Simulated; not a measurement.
# Single-point calculation, with input and output: Rh

Rh (C2/m, 4 atoms in the cell), computed with DFT, PBE, plane waves, PAW, Ueff = 2 eV on Rh d, no spin polarisation.

The structure derives from a Materials Project entry. Figures and captions count atoms from 1; the log counts them from 0 in places.

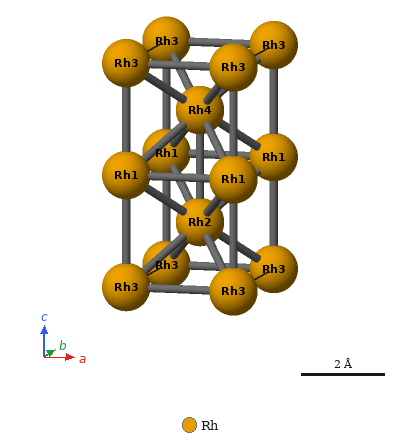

Figure 1. The structure (ball-and-stick view of the reduced cell, seen slightly off an axis; atoms are numbered from 1 in the order of the input). An atom can appear more than once, as a periodic image.

Input:
```yaml
crystal:
  lattice:
    - [4.6432909551, 0.0, -0.015680719]
    - [0.0, 5.508621624, 0.0]
    - [-1.5552009015, 0.0, 2.212660578]
  atoms:
    - { symbol: Rh, position: [0.0, 0.5, 0.0] }
    - { symbol: Rh, position: [0.5, 0.75, 0.0] }
    - { symbol: Rh, position: [0.0, 0.0, 0.0] }
    - { symbol: Rh, position: [0.5, 0.25, 0.0] }
basis:
  ecutwfc: 420
kpoints:
  mp_grid: { grid: [8, 7, 16] }
hamiltonian:
  xc: pbe
  hubbard: { sites: [{ species: Rh, l: d, u_eff: 2.0 }], double_counting: fll }
scf:
  occupations: { method: gaussian, width: 0.1 }
output:
  forces: true
  eigenvalues: true
  stress: true
```

Machine: 8 threads of Intel Xeon (Granite Rapids), 192 GiB of memory available, shared host.

Run as:
```bash
dft run input.yaml --threads 8 --pin off --max-ram 20480MiB --backend cpu --events-out ev --progress --plain --runs-dir out
```

Log:
```
Rh: projections on atomic orbitals take those of the free atom [Ar 3d10] 4s2 4p6 4d8 5s1, of charge +0.00 (hamiltonian.pseudopotentials.projection_atoms); the dataset's partial waves leave at most 8.9e-6 of an orbital's norm unspanned inside its sphere
Engine: dft, x86_64-unknown-linux-gnu
Pseudopotentials: kind: paw
Pseudopotential: Rh, paw, valence charge 17, recommended cutoff 420 eV (normal), Rh.paw
Functional definition: PBE
  parameter kappa = 0.804
  parameter beta = 0.06672455060314922
  exchange = pbe_x(kappa = kappa, mu = beta*pi^2/3)
  correlation = pbe_c(beta = beta)
Crystal: 4 atoms, lattice volume = 56.461 Å³
Basis set: ecut = 420 eV, 1107 PW (Γ), exchange–correlation on 64×80×40 points (8 copies of the dense FFT grid, shifted against one another)
Bands: 41, of which v1, the nominal top of the filled ones, is band 34 counted from 1 (33 counted from 0)
Symmetry: 16 space group operations
Space group: C2/m (ITA 12), of the structure as read, at distance tolerance 3.8e-5 Å
k-points: 264 of 896
Non-local potential: Rh, projectors of the file, l = 0: 3, l = 1: 2, l = 2: 2, l = 3: 1
PAW form: soft (Blöchl's): semilocal exchange-correlation on the pseudo side does not see the compensation charge
PAW one-centre angular grid: Rh, 590 points (default); XC on 64 Gauss nodes
Initial density: superposition of atomic densities (chi_scale 0.1, normalization cell)
Initial wavefunctions: pseudopotential atomic-orbital guess
Functional: x = pbe(κ = 0.804, μ = 0.2195149727645171), c = pbe(β = 0.06672455060314922)
SCF iter   1: F=—  HF=-25607.121763 eV  |F-HF|=—  |Δ(HF+E_count)|=         —  Δρ=1.04e-1  dr2=5.53e0  ethr=3.10e-3  ⟨swp⟩=5.1  Hψ=33823  notcnv=0  defer=7
preconditioner: auto → Kerker (q_TF=auto, 2.814 Å⁻¹)  [metal: Δε(μ)=0.006 eV  Ē_g=6.644 eV  σ=0.100 eV  W_gap=0.03  n_scr=16 (ndim 8)  ℏωp=29.7 eV  f_vac=0.000  D(μ)=4.93/eV (n_scr^D=56)]
SCF iter   2: F=—  HF=-25605.766148 eV  |F-HF|=—  |Δ(HF+E_count)|=    1.36e0  Δρ=4.28e-2  dr2=7.95e-1  ethr=3.10e-3  ⟨swp⟩=2.1  Hψ=19194  notcnv=0  defer=285
SCF iter   3: F=—  HF=-25605.605686 eV  |F-HF|=—  |Δ(HF+E_count)|=   1.60e-1  Δρ=1.38e-2  dr2=3.23e-2  ethr=1.17e-3  ⟨swp⟩=2.0  Hψ=16736  notcnv=0  defer=285
SCF iter   4: F=—  HF=-25605.619891 eV  |F-HF|=—  |Δ(HF+E_count)|=   1.42e-2  Δρ=1.46e-3  dr2=9.32e-4  ethr=4.76e-5  ⟨swp⟩=2.3  Hψ=17998  notcnv=0  defer=261
SCF iter   5: F=—  HF=-25605.619874 eV  |F-HF|=—  |Δ(HF+E_count)|=   1.69e-5  Δρ=3.28e-4  dr2=4.66e-5  ethr=1.37e-6  ⟨swp⟩=2.8  Hψ=20605  notcnv=0  defer=261
SCF iter   6: F=—  HF=-25605.619873 eV  |F-HF|=—  |Δ(HF+E_count)|=   1.37e-6  Δρ=8.43e-5  dr2=2.05e-6  ethr=6.85e-8  ⟨swp⟩=1.1  Hψ=10948  notcnv=0  defer=261
SCF iter   7: F=—  HF=-25605.619873 eV  |F-HF|=—  |Δ(HF+E_count)|=   6.65e-7  Δρ=2.17e-5  dr2=1.57e-7  ethr=3.02e-9  ⟨swp⟩=1.3  Hψ=11369  notcnv=0  defer=261
SCF iter   8: F=-25605.619873 eV  HF=-25605.619873 eV  |F-HF|=2.18e-11  |Δ(HF+E_count)|=   8.77e-9  Δρ=3.27e-6  dr2=2.41e-9  ethr=1.47e-10  ⟨swp⟩=8.0  Hψ=38327  notcnv=0
SCF 1 converged in 8 iterations: F = -25605.619873 eV  dr2 = 2.41e-9
  greatest PAW one-centre occupation: 1.000 electrons in one spin orbital (limit 2), on the Rh atom at site 3 (counted from 0), in its partial waves of l = 0
SCF converged after 8 iterations
Free energy (F): -25605.619873 eV
Harris-Foulkes:  -25605.619873 eV  (|F-HF|=2.18e-11)
Internal energy: -25605.595371 eV  (E = F + TS)
E sigma→0 (E₀):  -25605.607622 eV
Entropy (-TS):   -0.024502 eV (-6.126 meV/atom)
Fermi energy:    21.139621 eV
--- Per-component energies (eV) ---
  E_band       = -397.242142
  E_kinetic    = 2294.665221
  E_local      = -6397.943475  (includes V_loc(G=0)·N_el)
  E_nonlocal   = 1421.891784
  E_hartree    = 2252.868299
  E_xc         = -886.990875
  E_vxc        = -1113.421116  (∫ρ·V_xc dr)
  E_hubbard    = 5.840379  (on-site DFT+U / exact-exchange correction)
  E_vhub       = -21.065357  (the Hubbard potential's part of the band-sum identity)
  E_paw        = -14349.411788  (= ΣΔE_a)
  E_vpaw       = -1087.111993  (= ΣTr[D̂ρ^β])
  E_aug_tail   = 0.003439  (compensation charges beyond the density's cutoff)
  E_ewald      = -9946.518354
  E_smearing   = -0.024502  (= −TS)
  E_closure    = -0.000000  (closes the sum)
  Σ components = -25605.619873   (vs F -25605.619873, Δ=0.00e0)
--- Forces (eV/Å), atoms counted from 1 ---
  atom   1  Rh     0.00000000     0.00000000     0.00000000
  atom   2  Rh    -0.00000000    -0.00000000     0.00000000
  atom   3  Rh     0.00000000     0.00000000     0.00000000
  atom   4  Rh    -0.00000000    -0.00000000     0.00000000
  max |Σ_I F_I| component: 1.85e-28 eV/Å
--- Stress (GPa, compression-positive) ---
        1.702770      -0.000000       0.054005
       -0.000000      -5.709968      -0.000000
        0.054005      -0.000000      -0.494573
  P = ⅓ Tr σ = -1.5006 GPa (-15.006 kbar)
--- Band table (eV; the first three rows and the last of 264) ---
  k-point 0: bands = ["-56.9732", "-56.8788", "-56.8788", "-56.8380", "-25.1196", "-24.9375", "-24.9375", "-24.7763", "-24.7763", "-24.7596", "-24.7459", "-24.5941", "-24.5941", "-24.4910", "-24.4893", "-24.4789", "13.8849", "14.9000", "15.4316", "16.9479", "16.9479", "17.5387", "17.5387", "17.6900", "17.6900", "18.0702", "18.2639", "18.3610", "19.2705", "19.2705", "19.9491", "20.1571", "20.1571", "20.1701", "21.5346", "22.1617", "22.1872", "24.1942", "24.1942", "25.1522", "33.9658"]
  k-point 1: bands = ["-56.9693", "-56.8777", "-56.8777", "-56.8389", "-25.1081", "-24.9554", "-24.9554", "-24.7601", "-24.7601", "-24.7550", "-24.7535", "-24.6031", "-24.6031", "-24.5152", "-24.4932", "-24.4852", "14.0395", "15.0023", "15.5230", "16.8185", "16.8185", "17.4392", "17.4392", "17.7442", "17.7442", "18.1285", "18.1975", "18.4244", "19.3552", "19.3552", "19.9179", "20.1311", "20.4249", "20.4249", "21.3895", "21.6703", "22.1077", "24.2148", "24.2148", "25.4488", "34.0921"]
  k-point 2: bands = ["-56.9582", "-56.8742", "-56.8742", "-56.8419", "-25.0795", "-24.9889", "-24.9889", "-24.7760", "-24.7362", "-24.7355", "-24.7355", "-24.6244", "-24.6244", "-24.5908", "-24.5042", "-24.4962", "14.4736", "15.2850", "15.7993", "16.4883", "16.4883", "17.2669", "17.2669", "17.9794", "17.9794", "18.0399", "18.2677", "18.5888", "19.4481", "19.4481", "19.8672", "20.0518", "20.6542", "20.9161", "21.0534", "21.0534", "21.9914", "24.3402", "24.3402", "25.9088", "33.1126"]
  k-point 263: bands = ["-56.8611", "-56.8611", "-56.8553", "-56.8553", "-25.0596", "-25.0596", "-25.0291", "-25.0291", "-24.7554", "-24.7554", "-24.7475", "-24.7475", "-24.6871", "-24.6871", "-24.6601", "-24.6601", "15.6459", "15.6459", "16.0571", "16.0571", "16.1711", "16.1711", "16.4690", "16.4690", "18.5595", "18.5595", "19.5353", "19.5353", "20.5409", "20.5409", "21.0071", "21.0071", "21.1060", "21.1060", "21.5510", "21.5510", "24.8040", "24.8040", "24.9315", "24.9315", "34.9465"]
Occupation matrices written to [file]
```

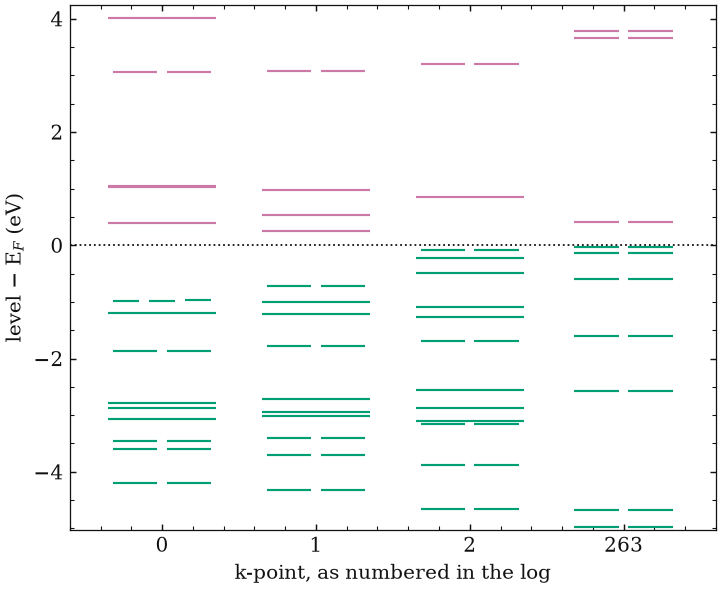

Figure 2. Kohn–Sham levels near the Fermi level (dotted) at the few k-points that the log prints; levels within 0.02 eV of each other stand side by side. The system is metallic on the full mesh.

Summary:

| quantity | value |
| --- | --- |
| outcome | converged |
| space group (tolerance 0.01 Å) | C2/m (12) |
| electrons treated | 68 |
| free energy | −25605.6199 eV |
| Fermi energy | 21.140 eV |
| gap on the k-point mesh | none (metallic) |
| pressure | −1.50 GPa |
| largest force (length of the vector) | under 0.001 eV/Å |
| wall time | 3 s (CPU time 21 s) |
| peak memory | 1.1 GiB |

Remarks:

Settings chosen away from the usual ones: hamiltonian.hubbard set to {"sites": [{"species": "Rh", "l": "d", "u_eff": 2.0}], "double_counting": "fll"}.
